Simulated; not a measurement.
Single-point calculation of TiZn$_{3}$

The run: single-point calculation of TiZn$_{3}$ (Pmm2, 4 atoms in the cell). Method and program: DFT PBE, scalar-relativistic, plane waves, PAW, no spin polarisation.

The structure derives from an entry of the Crystallography Open Database. Figures and captions count atoms from 1; the log counts them from 0 in places.

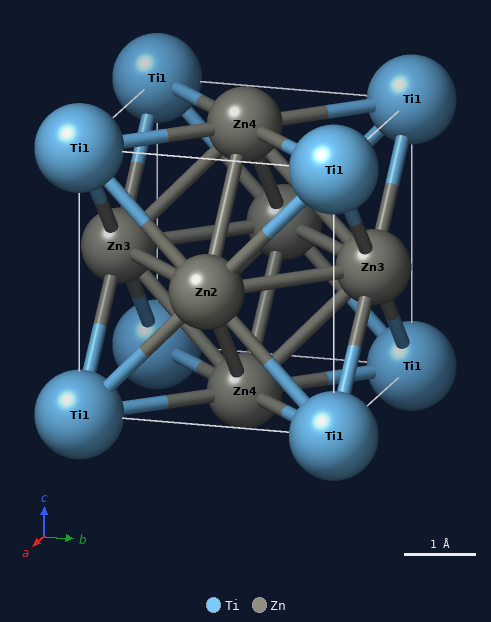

*The structure as given in the input (ball-and-stick view of the cell of the calculation, seen slightly off an axis; atoms are numbered from 1 in the order of the input).*

Input:
```yaml
crystal:
  lattice:
    - [3.7645823238, 0.0, 0.0]
    - [0.0, 3.7645823238, 0.0]
    - [0.0, 0.0, 3.9214399206]
  atoms:
    - { symbol: Ti, position: [0.0, 0.0, 0.0] }
    - { symbol: Zn, position: [0.0, 0.5, 0.5] }
    - { symbol: Zn, position: [0.490615692, 0.0, 0.5] }
    - { symbol: Zn, position: [0.509384308, 0.5, 0.0] }
basis:
  ecutwfc: 520.0
kpoints:
  mp_grid: { grid: [10, 10, 10] }
hamiltonian:
  xc: pbe
scf:
  occupations: { method: gaussian, width: 0.15 }
output:
  forces: true
  stress: true
  eigenvalues: true
```

Run as:
```bash
dft run input.yaml --threads 4 --pin off --max-ram 8192MiB --backend cpu --events-out ev --progress --plain --runs-dir out
```

Log:
```
Engine: dft, aarch64-unknown-linux-gnu
Pseudopotentials: kind: paw
Pseudopotential: Ti, paw, valence charge 12, recommended cutoff 420 eV (normal), Ti.paw
Pseudopotential: Zn, paw, valence charge 12, recommended cutoff 420 eV (normal), Zn.paw
Functional definition: PBE
  parameter kappa = 0.804
  parameter beta = 0.06672455060314922
  exchange = pbe_x(kappa = kappa, mu = beta*pi^2/3)
  correlation = pbe_c(beta = beta)
Crystal: 4 atoms, lattice volume = 55.575 Å³
Basis set: ecut = 520 eV, 1471 PW (Γ), exchange–correlation on 60×60×60 points (8 copies of the dense FFT grid, shifted against one another)
Bands: 29, of which v1, the nominal top of the filled ones, is band 24 counted from 1 (23 counted from 0)
Symmetry: 4 space group operations
Space group: Pmm2 (ITA 25), of the structure as read, at distance tolerance 3.8e-5 Å
k-points: 216 of 1000 (time reversal used)
Non-local potential: Ti, projectors of the file, l = 0: 3, l = 1: 2, l = 2: 3, l = 3: 1
Non-local potential: Zn, projectors of the file, l = 0: 2, l = 1: 2, l = 2: 3, l = 3: 1
PAW form: soft (Blöchl's): semilocal exchange-correlation on the pseudo side does not see the compensation charge
PAW one-centre angular grid: Ti, 590 points (default); XC on 64 Gauss nodes
PAW one-centre angular grid: Zn, 590 points (default); XC on 64 Gauss nodes
Initial density: superposition of atomic densities (neutral atoms: chi_scale 0, normalization atom), corrected by the library's trained network
Initial wavefunctions: pseudopotential atomic-orbital guess
Functional: x = pbe(κ = 0.804, μ = 0.2195149727645171), c = pbe(β = 0.06672455060314922)
SCF iter   1: F=—  HF=-12457.423901 eV  |F-HF|=—  |Δ(HF+E_count)|=         —  Δρ=6.69e-3  dr2=5.01e-2  ethr=1.77e-3  ⟨swp⟩=5.5  Hψ=28516  notcnv=0
preconditioner: auto → Kerker (q_TF=auto, 2.662 Å⁻¹)  [metal: Δε(μ)=0.040 eV  Ē_g=12.057 eV  σ=0.150 eV  W_gap=0.15  n_scr=18 (ndim 8)  ℏωp=33.8 eV  f_vac=0.000  D(μ)=2.92/eV (n_scr^D=26)]
SCF iter   2: F=—  HF=-12457.418120 eV  |F-HF|=—  |Δ(HF+E_count)|=   5.78e-3  Δρ=3.54e-3  dr2=1.60e-2  ethr=1.04e-4  ⟨swp⟩=1.2  Hψ=8033  notcnv=0
SCF iter   3: F=—  HF=-12457.415370 eV  |F-HF|=—  |Δ(HF+E_count)|=   2.75e-3  Δρ=8.39e-4  dr2=4.68e-4  ethr=3.33e-5  ⟨swp⟩=1.9  Hψ=7506  notcnv=0
SCF iter   4: F=—  HF=-12457.415301 eV  |F-HF|=—  |Δ(HF+E_count)|=   6.90e-5  Δρ=7.44e-4  dr2=2.01e-4  ethr=9.75e-7  ⟨swp⟩=2.0  Hψ=11156  notcnv=0
SCF iter   5: F=—  HF=-12457.415203 eV  |F-HF|=—  |Δ(HF+E_count)|=   9.82e-5  Δρ=1.80e-4  dr2=2.42e-5  ethr=4.19e-7  ⟨swp⟩=2.0  Hψ=9985  notcnv=0
SCF iter   6: F=—  HF=-12457.415173 eV  |F-HF|=—  |Δ(HF+E_count)|=   3.05e-5  Δρ=3.30e-5  dr2=7.84e-7  ethr=5.04e-8  ⟨swp⟩=2.0  Hψ=10549  notcnv=0
SCF iter   7: F=-12457.415173 eV  HF=-12457.415173 eV  |F-HF|=2.53e-8  |Δ(HF+E_count)|=   2.95e-8  Δρ=1.01e-5  dr2=6.02e-8  ethr=2.08e-10  ⟨swp⟩=7.5  Hψ=32404  notcnv=0
SCF 1 converged in 7 iterations: F = -12457.415173 eV  dr2 = 6.02e-8
  greatest PAW one-centre occupation: 0.999 electrons in one spin orbital (limit 2), on the Ti atom at site 0 (counted from 0), in its partial waves of l = 0
SCF converged after 7 iterations
Free energy (F): -12457.415173 eV
Harris-Foulkes:  -12457.415173 eV  (|F-HF|=2.53e-8)
Internal energy: -12457.381910 eV  (E = F + TS)
E sigma→0 (E₀):  -12457.398541 eV
Entropy (-TS):   -0.033263 eV (-8.316 meV/atom)
Fermi energy:    13.098805 eV
--- Per-component energies (eV) ---
  E_band       = 77.363040
  E_kinetic    = 671.159424
  E_local      = -5093.227618  (includes V_loc(G=0)·N_el)
  E_nonlocal   = 1834.666115
  E_hartree    = 2142.955863
  E_xc         = -515.379977
  E_vxc        = -286.099411  (∫ρ·V_xc dr)
  E_paw        = -6515.635138  (= ΣΔE_a)
  E_vpaw       = -1335.042502  (= ΣTr[D̂ρ^β])
  E_aug_tail   = 0.000097  (compensation charges beyond the density's cutoff)
  E_ewald      = -4981.920676
  E_smearing   = -0.033263  (= −TS)
  E_closure    = -0.000000  (closes the sum)
  Σ components = -12457.415173   (vs F -12457.415173, Δ=0.00e0)
--- Forces (eV/Å), atoms counted from 1 ---
  atom   1  Ti     0.04263039     0.00000000     0.00000000
  atom   2  Zn    -0.02907015     0.00000000     0.00000000
  atom   3  Zn     0.21353232     0.00000000     0.00000000
  atom   4  Zn    -0.22709169     0.00000000     0.00000000
  max |Σ_I F_I| component: 8.74e-7 eV/Å
--- Stress (GPa, compression-positive) ---
       10.774617       0.000000       0.000000
        0.000000      10.785618       0.000000
        0.000000       0.000000       8.304826
  P = ⅓ Tr σ = 9.9550 GPa (99.550 kbar)
--- Band table (eV; the first three rows and the last of 216) ---
  k-point 0: bands = ["-43.4636", "-19.7762", "-19.7398", "-19.7396", "3.3484", "5.2040", "5.3591", "5.3881", "5.3970", "5.3971", "5.4445", "6.1422", "6.2005", "6.2035", "6.4633", "6.5178", "6.7195", "6.7870", "6.7895", "6.8306", "12.2206", "12.5599", "12.8510", "13.5615", "13.5740", "14.7430", "14.7442", "14.8465", "18.7045"]
  k-point 1: bands = ["-43.4636", "-19.7784", "-19.7397", "-19.7395", "3.4514", "5.2284", "5.3695", "5.4039", "5.4202", "5.4212", "5.4777", "6.1316", "6.2046", "6.2079", "6.4450", "6.5180", "6.7009", "6.7442", "6.7481", "6.8307", "11.3323", "12.5750", "13.3668", "13.4362", "13.4730", "14.8426", "14.9625", "14.9638", "19.0882"]
  k-point 2: bands = ["-43.4633", "-19.7841", "-19.7396", "-19.7394", "3.7529", "5.2963", "5.3991", "5.4491", "5.4892", "5.4912", "5.5700", "6.1026", "6.2129", "6.2168", "6.3946", "6.5170", "6.6240", "6.6281", "6.6598", "6.8308", "10.0255", "12.6175", "13.1941", "13.1949", "13.8920", "14.8379", "15.4896", "15.4904", "18.5571"]
  k-point 215: bands = ["-43.4597", "-19.7899", "-19.7655", "-19.7653", "5.2492", "5.2599", "5.2605", "5.3778", "5.8927", "5.8956", "5.9926", "6.1907", "6.1908", "6.2234", "6.2820", "6.3484", "6.7049", "6.7363", "6.7376", "10.3819", "10.6166", "10.7811", "10.7838", "11.4847", "11.6470", "11.6479", "15.0921", "15.2227", "17.3564"]
```

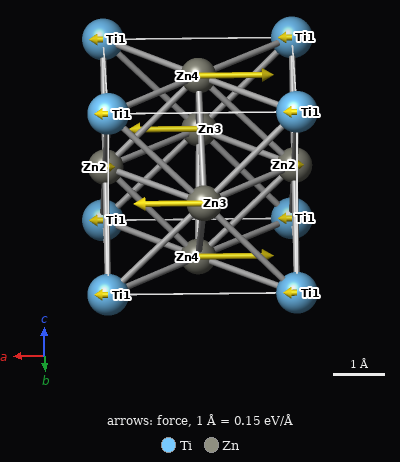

*Forces on the atoms as yellow arrows (ball-and-stick view of the cell of the calculation, seen at an oblique angle; atoms are numbered from 1 in the order of the input).*

The largest act on Zn4 (0.23 eV/Å); Zn3 (0.21 eV/Å). The geometry is not a stationary point of this energy.

Key numbers:

| quantity | value |
| --- | --- |
| outcome | converged |
| space group (tolerance 0.01 Å) | Pmm2 (25) |
| electrons treated | 48 |
| free energy | −12457.4152 eV |
| Fermi energy | 13.099 eV |
| gap on the k-point mesh | none (metallic) |
| pressure | 9.96 GPa |
| largest force (length of the vector) | 0.227 eV/Å |
| hardware | 4 threads of Arm Neoverse V1, 24 GiB of memory available, shared host |
| wall time | 13 s (CPU time 52 s) |
| peak memory | 0.63 GiB |

Notes:

The cell is under a pressure of 10.0 GPa at this level, so it is not at its equilibrium volume.
